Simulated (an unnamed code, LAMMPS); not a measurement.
**Free surface of aqueous Mg2+ and triflate, 2.6 mol of salt per kg of water, from a frame at 280 K (80 atoms): geometry optimisation**

How does free surface of aqueous Mg2+ and triflate, 2.6 mol of salt per kg of water, from a frame at 280 K (80 atoms) relax, and what do bonds, charges and levels look like afterwards?

Main program and level: unnamed code; Kohn-Sham DFT, r2SCAN+D4, PAW (set soft_2), plane waves.

## 1. Set-up

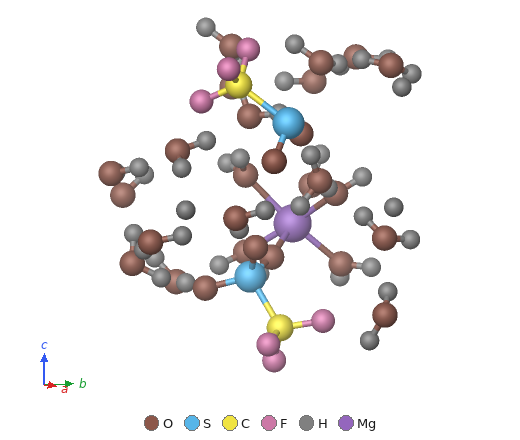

The starting structure, seen from the side, with the c axis up (oxygen brown, sulfur blue, carbon yellow, fluorine pink, hydrogen grey, magnesium purple). Bonds to atoms that aren't drawn are left out.

The cell holds 80 atoms: 27 O, 2 S, 2 C, 6 F, 42 H and 1 Mg. Cell: a = 9.574 Å, b = 9.574 Å, c = 21.246 Å, α = 90.0°, β = 90.0°, γ = 90.0°. 21 H2O, 1 Mg2+, 2 triflate placed at random, at 1.37 g/cm³, as a film with 12 Å of vacuum; overlaps pushed apart, then 10 ps at 320 K with divalent ions of Li, Roberts, Chakravorty and Merz (J. Chem. Theory Comput. 9, 2733 (2013)); MMFF94 bonds, angles, torsions, charges and radii (Halgren, J. Comput. Chem. 17, 490 (1996)) in harmonic and 12-6 forms; SPC/E water (Berendsen, Grigera and Straatsma, J. Phys. Chem. 91, 6269 (1987)). Snapshot after 20 ps at 280 K and fixed volume. Vacuum lies along c.

Before any run, some limits are plain. The network of contacts between molecules at the start is that of the classical potential that made the cell. The Brillouin zone is sampled at Γ only, in a cell whose shortest periodic width is 10 Å.

## 2. How the cell was made

A classical potential makes the cell.

This step: classical MD, divalent ions of Li, Roberts, Chakravorty and Merz (J. Chem. Theory Comput. 9, 2733 (2013)); MMFF94 bonds, angles, torsions, charges and radii (Halgren, J. Comput. Chem. 17, 490 (1996)) in harmonic and 12-6 forms; SPC/E water (Berendsen, Grigera and Straatsma, J. Phys. Chem. 91, 6269 (1987)) (LAMMPS 22 Jul 2025 - Update 4).

The input, in.lmp:

```
# free surface of aqueous Mg2+ and triflate, 2.6 mol of salt per kg of water
units real
atom_style full
boundary p p p
bond_style harmonic
angle_style harmonic
dihedral_style opls
improper_style harmonic
special_bonds lj 0 0 0.5 coul 0 0 0.75
read_data data.lmp
neigh_modify delay 0 every 1 check yes one 4000
comm_modify cutoff 12.0
timestep 0.5
thermo_style custom step time temp pe press density
thermo_modify norm yes
# push overlapping molecules apart
pair_style soft 2.6
pair_coeff * * 0.0
variable a equal ramp(1,60)
fix ad all adapt 1 pair soft a * * v_a
velocity all create 320 383385 mom yes dist gaussian
fix lim all nve/limit 0.03
fix lan all langevin 320 320 50 383386 zero yes
thermo 1000
run 3000 post no
unfix ad
pair_style lj/cut/coul/long 8.6
pair_modify mix arithmetic
pair_coeff 1 1 0.0763 3.0960   # O
pair_coeff 2 2 0.2681 3.4180   # S
pair_coeff 3 3 0.0678 3.3680   # C
pair_coeff 4 4 0.0801 2.5590   # F
pair_coeff 5 5 0.1553 3.1660   # O
pair_coeff 6 6 0.0000 1.0000   # H
# [... 20 lines left out ...]
compute msd all msd com yes
thermo 5000
fix md all nvt temp 280 280 100
run 20000 post no
print "== T280: mean square displacement over the hold $(c_msd[4]:%.2f) A^2"
unfix md
uncompute msd
write_dump all custom T280.dump id type xs ys zs modify sort id
```

Command:

```
$ lmp -in in.lmp -log none -nocite
```

Log:

```text
LAMMPS (22 Jul 2025 - Update 4)
Reading data file ...
  orthogonal box = (0 0 0) to (9.57386 9.57386 21.24624)
  80 atoms
  orthogonal box = (0 0 0) to (9.57386 9.57386 21.24624)
  56 bonds
  45 angles
  18 dihedrals
WARNING: Bond/angle/dihedral extent > half of periodic box length
   Step          Time           Temp          PotEng         Press         Density
         0   0              320            0.39246078    -3298.1928      0.59752173
      1000   500            309.37946      0.66357594    -682.35336      0.59752173
      2000   1000           337.56754      0.74186153     5875.4181      0.59752173
[... 47 lines left out ...]
WARNING: Bond/angle/dihedral extent > half of periodic box length
   Step          Time           Temp          PotEng         Press         Density
[... 2 lines left out ...]
     25000   24000          297.54611     -5.7047732      602.63076      0.59752173
     30000   29000          293.44454     -5.7041374     -1646.327       0.59752173
     35000   34000          275.48248     -5.6048354     -1626.1791      0.59752173
     37000   36000          254.01976     -5.6268284     -507.98386      0.59752173
WARNING: Bond/angle/dihedral extent > half of periodic box length
== T280: mean square displacement over the hold 6.43 A^2
```

The input also reads data.lmp (atoms, bonds and types; not printed here).

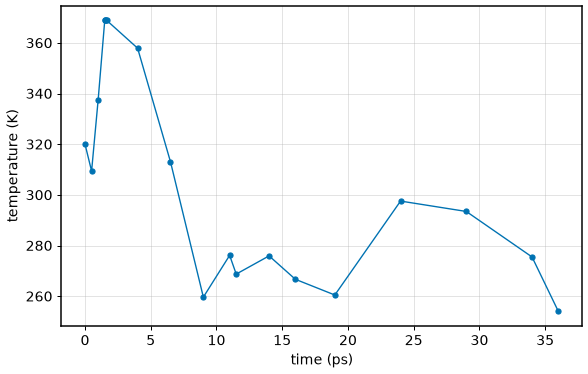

Temperature against time.

## 3. Single point at the start

The forces at the start show how far the geometry lies from a minimum of this functional.

The input, input.yaml:

```yaml
crystal:
  lattice:
    - [9.57386, 0.0, 0.0]
    - [0.0, 9.57386, 0.0]
    - [0.0, 0.0, 21.24624]
  atoms:
    - { symbol: O, position: [0.8014, 0.51606, 0.57209] }
    - { symbol: S, position: [0.92488, 0.43726, 0.5905] }
    - { symbol: O, position: [0.0305, 0.51829, 0.6231] }
    - { symbol: O, position: [0.98587, 0.37064, 0.53674] }
    - { symbol: C, position: [0.86385, 0.28828, 0.64555] }
    - { symbol: F, position: [0.97275, 0.22156, 0.67151] }
    - { symbol: F, position: [0.78426, 0.18706, 0.6205] }
    - { symbol: F, position: [0.79227, 0.34171, 0.69514] }
    - { symbol: O, position: [0.5749, 0.43213, 0.40234] }
    - { symbol: S, position: [0.45789, 0.45037, 0.35718] }
    - { symbol: O, position: [0.36249, 0.55055, 0.38291] }
    - { symbol: O, position: [0.38527, 0.32101, 0.33993] }
    - { symbol: C, position: [0.53825, 0.52634, 0.28429] }
    - { symbol: F, position: [0.65339, 0.45137, 0.26307] }
    - { symbol: F, position: [0.5871, 0.65554, 0.29442] }
    - { symbol: F, position: [0.44392, 0.5345, 0.23473] }
    - { symbol: O, position: [0.05071, 0.78733, 0.62979] }
    - { symbol: H, position: [0.95187, 0.81021, 0.64099] }
    - { symbol: H, position: [0.06412, 0.68377, 0.63085] }
    - { symbol: O, position: [0.94977, 0.75393, 0.31033] }
    - { symbol: H, position: [0.87969, 0.78457, 0.34238] }
    - { symbol: H, position: [0.90011, 0.71716, 0.27238] }
    - { symbol: O, position: [0.21979, 0.82786, 0.36809] }
    - { symbol: H, position: [0.12882, 0.85106, 0.34746] }
    - { symbol: H, position: [0.28494, 0.90902, 0.36409] }
    - { symbol: O, position: [0.325, 0.02218, 0.50699] }
    - { symbol: H, position: [0.3968, 0.09483, 0.51683] }
    - { symbol: H, position: [0.23036, 0.06631, 0.50599] }
    - { symbol: O, position: [0.52892, 0.1838, 0.54308] }
    - { symbol: H, position: [0.52118, 0.28311, 0.55724] }
    - { symbol: H, position: [0.61929, 0.17023, 0.52029] }
    - { symbol: O, position: [0.2116, 0.50883, 0.499] }
    - { symbol: H, position: [0.28749, 0.46728, 0.52537] }
    - { symbol: H, position: [0.11882, 0.47555, 0.51456] }
    - { symbol: O, position: [0.62183, 0.63353, 0.49869] }
    - { symbol: H, position: [0.62912, 0.56615, 0.46288] }
    - { symbol: H, position: [0.66422, 0.59117, 0.53724] }
    - { symbol: O, position: [0.7062, 0.03968, 0.41552] }
    - { symbol: H, position: [0.60636, 0.04684, 0.40208] }
    - { symbol: H, position: [0.74313, 0.13506, 0.42507] }
    - { symbol: O, position: [0.26641, 0.44589, 0.68744] }
    - { symbol: H, position: [0.19014, 0.49141, 0.66267] }
    - { symbol: H, position: [0.22581, 0.37104, 0.7147] }
    - { symbol: O, position: [0.80998, 0.79495, 0.41872] }
    - { symbol: H, position: [0.77435, 0.89282, 0.41519] }
    - { symbol: H, position: [0.75121, 0.74184, 0.44939] }
    - { symbol: O, position: [0.38082, 0.76011, 0.4744] }
    - { symbol: H, position: [0.4685, 0.70821, 0.48476] }
    - { symbol: H, position: [0.37942, 0.85078, 0.49777] }
    - { symbol: O, position: [0.08044, 0.76881, 0.47965] }
    - { symbol: H, position: [0.09086, 0.79685, 0.52475] }
    - { symbol: H, position: [0.97983, 0.77456, 0.46727] }
    - { symbol: O, position: [0.76322, 0.83063, 0.66817] }
    - { symbol: H, position: [0.71221, 0.91639, 0.65426] }
    - { symbol: H, position: [0.6947, 0.75375, 0.67604] }
    - { symbol: O, position: [0.06068, 0.14184, 0.46891] }
    - { symbol: H, position: [0.03805, 0.22107, 0.49784] }
    - { symbol: H, position: [0.9805, 0.07494, 0.46786] }
    - { symbol: O, position: [0.43555, 0.45448, 0.58957] }
    - { symbol: H, position: [0.50281, 0.53354, 0.59483] }
    - { symbol: H, position: [0.38535, 0.43791, 0.63016] }
    - { symbol: O, position: [0.29732, 0.85389, 0.67015] }
    - { symbol: H, position: [0.20091, 0.83022, 0.65551] }
    - { symbol: H, position: [0.31246, 0.95692, 0.6665] }
    - { symbol: O, position: [0.0643, 0.55357, 0.38375] }
    - { symbol: H, position: [0.02079, 0.61383, 0.35068] }
    - { symbol: H, position: [0.08382, 0.45896, 0.36585] }
    - { symbol: O, position: [0.53356, 0.66487, 0.66821] }
    - { symbol: H, position: [0.49317, 0.58852, 0.69468] }
    - { symbol: H, position: [0.46434, 0.74263, 0.66441] }
    - { symbol: O, position: [0.12529, 0.30206, 0.34371] }
    - { symbol: H, position: [0.08942, 0.24036, 0.37808] }
    - { symbol: H, position: [0.22972, 0.30233, 0.34445] }
    - { symbol: O, position: [0.41274, 0.06703, 0.37812] }
    - { symbol: H, position: [0.36968, 0.08495, 0.42023] }
    - { symbol: H, position: [0.43364, 0.15808, 0.35706] }
    - { symbol: O, position: [0.7845, 0.3028, 0.45011] }
    - { symbol: H, position: [0.69597, 0.34089, 0.43196] }
    - { symbol: H, position: [0.84716, 0.38179, 0.4624] }
    - { symbol: Mg, position: [0.22104, 0.66411, 0.428] }
kpoints:
  mp_grid: { grid: [1, 1, 1] }
hamiltonian:
  xc: r2scan
  dispersion: d4
scf:
  occupations: { method: fixed }
output:
  forces: true
  populations: true
  dos:
    method: { smearing: { sigma: 0.1 } }
    de: 0.1
    projected: { site_lists: { C: [C], F: [F], H: [H], Mg: [Mg], O: [O] } }
  eigenvalues: true
```

Command:

```
$ dft run input.yaml --threads 4 --pin off --max-ram 8192MiB --backend cpu --events-out ev --progress --plain --runs-dir out
```

Log:

```text
Engine: dft, x86_64-unknown-linux-gnu
Pseudopotentials: kind: paw
Pseudopotential: O, paw, valence charge 6, recommended cutoff 500 eV (meta_gga), O.paw
Pseudopotential: S, paw, valence charge 6, recommended cutoff 500 eV (meta_gga), S.paw
Pseudopotential: C, paw, valence charge 4, recommended cutoff 500 eV (meta_gga), C.paw
Pseudopotential: F, paw, valence charge 7, recommended cutoff 500 eV (meta_gga), F.paw
Pseudopotential: H, paw, valence charge 1, recommended cutoff 500 eV (meta_gga), H.paw
Pseudopotential: Mg, paw, valence charge 10, recommended cutoff 500 eV (meta_gga), Mg.paw
[... 6 lines on functional and potentials left out ...]
Crystal: 80 atoms, lattice volume = 1947.405 Å³
Basis set: ecut = 500 eV, 49361 PW (Γ), exchange–correlation on 288×288×640 points (64 copies of the dense FFT grid, shifted against one another)
Bands: 218, of which v1, the nominal top of the filled ones, is band 138 counted from 1 (137 counted from 0)
Symmetry: 1 space group operations
Space group: P1 (ITA 1), of the structure as read, at distance tolerance 1.2e-4 Å
k-points: 1
[... 18 lines on functional and potentials left out ...]
Initial density: superposition of atomic densities (neutral atoms: chi_scale 0, normalization atom), corrected by the library's trained network
Initial wavefunctions: pseudopotential atomic-orbital guess
Functional: x = r2scan, c = r2scan; τ floored in thin density (d = 2e-4 eV/Å³)
SCF iter   1: F=—  HF=-25125.164372 eV  |F-HF|=—  |Δ(HF+E_count)|=         —  Δρ=5.86e-3  dr2=8.66e-1  dr2_τ=4.33e0  ethr=1.77e-3  ⟨swp⟩=5.0  Hψ=845  notcnv=0  defer=78
preconditioner: auto → Resta (q_TF=auto, 1.970 Å⁻¹)  ε∞=1.6  [insulator: Δε(μ)=5.558 eV  Ē_g=17.041 eV  n_scr=240 (ndim 8)  ℏωp=13.4 eV  f_vac=0.618  ε∞_Penn≈1.6  vacuum switching on, ρ_ref=2.1e-2 e/Å³]
SCF iter   2: F=—  HF=-25124.388531 eV  |F-HF|=—  |Δ(HF+E_count)|=   7.76e-1  Δρ=3.44e-3  dr2=9.98e-2  dr2_τ=3.36e-2  ethr=3.14e-4  ⟨swp⟩=3.0  Hψ=395  notcnv=0  defer=78
SCF iter   3: F=—  HF=-25124.379980 eV  |F-HF|=—  |Δ(HF+E_count)|=   8.55e-3  Δρ=1.43e-3  dr2=2.09e-2  dr2_τ=2.17e-3  ethr=3.62e-5  ⟨swp⟩=3.0  Hψ=283  notcnv=0  defer=78
SCF iter   4: F=—  HF=-25124.384744 eV  |F-HF|=—  |Δ(HF+E_count)|=   4.76e-3  Δρ=6.45e-4  dr2=5.42e-3  dr2_τ=6.93e-4  ethr=7.58e-6  ⟨swp⟩=3.0  Hψ=279  notcnv=0  defer=78
SCF iter   5: F=—  HF=-25124.385845 eV  |F-HF|=—  |Δ(HF+E_count)|=   1.10e-3  Δρ=1.38e-4  dr2=1.87e-4  dr2_τ=4.63e-5  ethr=1.96e-6  ⟨swp⟩=2.0  Hψ=276  notcnv=0  defer=78
SCF iter   6: F=—  HF=-25124.386041 eV  |F-HF|=—  |Δ(HF+E_count)|=   1.96e-4  Δρ=4.93e-5  dr2=2.83e-5  dr2_τ=4.77e-6  ethr=6.77e-8  ⟨swp⟩=3.0  Hψ=296  notcnv=0  defer=78
SCF iter   7: F=—  HF=-25124.386839 eV  |F-HF|=—  |Δ(HF+E_count)|=   7.98e-4  Δρ=2.09e-5  dr2=5.86e-6  dr2_τ=1.08e-6  ethr=1.03e-8  ⟨swp⟩=2.0  Hψ=346  notcnv=0  defer=76
SCF iter   8: F=—  HF=-25124.386843 eV  |F-HF|=—  |Δ(HF+E_count)|=   3.85e-6  Δρ=5.44e-6  dr2=3.35e-7  dr2_τ=6.97e-8  ethr=2.12e-9  ⟨swp⟩=3.0  Hψ=288  notcnv=0  defer=76
SCF iter   9: F=-25124.386843 eV  HF=-25124.386843 eV  |F-HF|=7.20e-8  |Δ(HF+E_count)|=   5.58e-7  Δρ=2.12e-6  dr2=5.59e-8  dr2_τ=1.13e-8  ethr=3.62e-11  ⟨swp⟩=22.0  Hψ=1823  notcnv=0
SCF 1 converged in 9 iterations: F = -25124.386843 eV  dr2 = 5.59e-8
  greatest PAW one-centre occupation: 1.000 electrons in one spin orbital (limit 2), on the Mg atom at site 79 (counted from 0), in its partial waves of l = 0
SCF converged after 9 iterations
Free energy (F): -25124.386843 eV
Harris-Foulkes:  -25124.386843 eV  (|F-HF|=7.20e-8)
Internal energy: -25124.386843 eV  (E = F + TS)
E sigma→0 (E₀):  -25124.386843 eV
Fermi energy:    -4.850228 eV
--- Per-component energies (eV) ---
  E_band       = -3961.053145
  E_kinetic    = 7051.779659
  E_local      = -107218.358803  (includes V_loc(G=0)·N_el)
  E_nonlocal   = 1988.055187
  E_hartree    = 49935.829683
  E_xc         = -3108.918026
  E_vxc        = -4435.810814  (∫ρ·V_xc dr)
  E_paw        = -7289.666069  (= ΣΔE_a)
  E_vpaw       = -1526.486061  (= ΣTr[D̂ρ^β])
  E_aug_tail   = 0.016519  (compensation charges beyond the density's cutoff)
  E_vtau       = 308.100292  (kinetic-family band-sum trace: ∫τ·v_τ [+ j·A + Jᵃ·Aᵃ] dr)
  E_ewald      = 33519.404629
  E_disp       = -1.183580  (pairwise vdW)
  E_core_change = -1.346043  (= ΣΔE_core)
  E_smearing   = -0.000000  (= −TS)
  E_closure    = -0.000000  (closes the sum)
  Σ components = -25124.386843   (vs F -25124.386843, Δ=0.00e0)
--- Forces (eV/Å), atoms counted from 1 ---
  atom   1  O      0.58120583    -0.79777103     1.33218408
  atom   2  S     -1.60195649     1.24746102    -0.20881182
  atom   3  O     -0.32109406    -0.73937356     0.98101102
  atom   4  O      0.61146007    -1.46024849    -0.90054211
  atom   5  C     -0.27101309    -0.55039005     1.71371115
  atom   6  F      0.53332335     0.42381043    -0.54201961
  atom   7  F      0.26665410     1.02435463    -0.60224215
  atom   8  F      0.15728382     0.29458058    -0.98863968
  atom   9  O     -0.99809483     0.13917601    -1.91721357
  atom  10  S      0.53911663    -0.98136368     2.37758452
  atom  11  O      0.08941158     0.68667782    -1.05753790
  atom  12  O      1.95946892     1.03203152    -0.75112770
  atom  13  C      1.01698982     0.41568382    -2.63000139
  atom  14  F     -1.90355765     0.42802467     0.92669485
[...]
atom  79  H     -1.09438881    -1.34802742    -0.54620379
  atom  80  Mg    -0.06846751    -0.13558646     0.76822636
  max |Σ_I F_I| component: 2.24e-4 eV/Å
--- Band table (eV) ---
  k-point 0: bands = ["-79.1281", "-44.2779", "-44.2455", "-44.2120", [... 202 levels ...], "6.5235", "6.6030", "6.6373", "6.6787", "6.7772", "6.8492", "6.9162", "6.9540", "7.0760", "7.0967", "7.1172", "7.1508"]
--- Löwdin populations: 80 sites ---
  site symbol       q [e]
     0      O      6.7596
     1      S      3.6501
     2      O      6.7462
[...]
79     Mg      8.3564
  spilling = 0.012300 (of n_electrons = 276.000000)
```

Wall time 18 s (4 threads of AMD EPYC 9R45, shared host); peak memory 4.6 GiB.

The run gave:

- free energy: -25124.3868 eV
- free energy per atom: -314.0548 eV/atom
- SCF cycles: 9
- r.m.s. force component: 0.8394 eV/Å
- longest force: 2.85 eV/Å
- Fermi energy: -4.85 eV
- gap (highest filled to lowest empty level): 5.558 eV
- spilling of the projection: 0.0123

The r.m.s. force component of 0.84 eV/Å sets the starting point.

Neighbours are counted within 1.21 Å (H-O), 1.88 Å (O-S), 2.52 Å (O-Mg), 1.62 Å (F-C), 2.21 Å (C-S).

Length of the force by element and coordination:

| element | coordination | atoms | mean length of the force (eV/Å) | spread | least | most |
| --- | --- | --- | --- | --- | --- | --- |
| C | all | 2 | 2.34 | 0.515 | 1.82 | 2.85 |
| F | all | 6 | 1.42 | 0.572 | 0.871 | 2.27 |
| H | all | 42 | 1.33 | 0.416 | 0.0793 | 2.01 |
| Mg | all | 1 | 0.783 | 0 | 0.783 | 0.783 |
| O | all | 27 | 1.29 | 0.438 | 0.655 | 2.34 |
| O | 1 | 5 | 1.85 | 0.378 | 1.27 | 2.34 |
| O | 2 | 17 | 1.11 | 0.274 | 0.655 | 1.54 |
| O | 3 | 5 | 1.35 | 0.460 | 0.959 | 1.99 |
| S | all | 2 | 2.33 | 0.293 | 2.04 | 2.63 |

(Part 1 of 3 ends here.)

[Logs are printed without paths, hosts, clocks, repeated set-up lines and the standing remarks that a program may print on its own settings, such as how far it seeks lower states.]

[Hosts, paths, dates, database ids (printed as entryN), source tags and the programs' standing remarks are cut or masked in the printed files.]

[The MMFF94 radii named for the starting cell were scaled by 0.96; in molecules described by MMFF94, hydrogen bound to N, O or S took a small fixed 12-6 site in their place.]
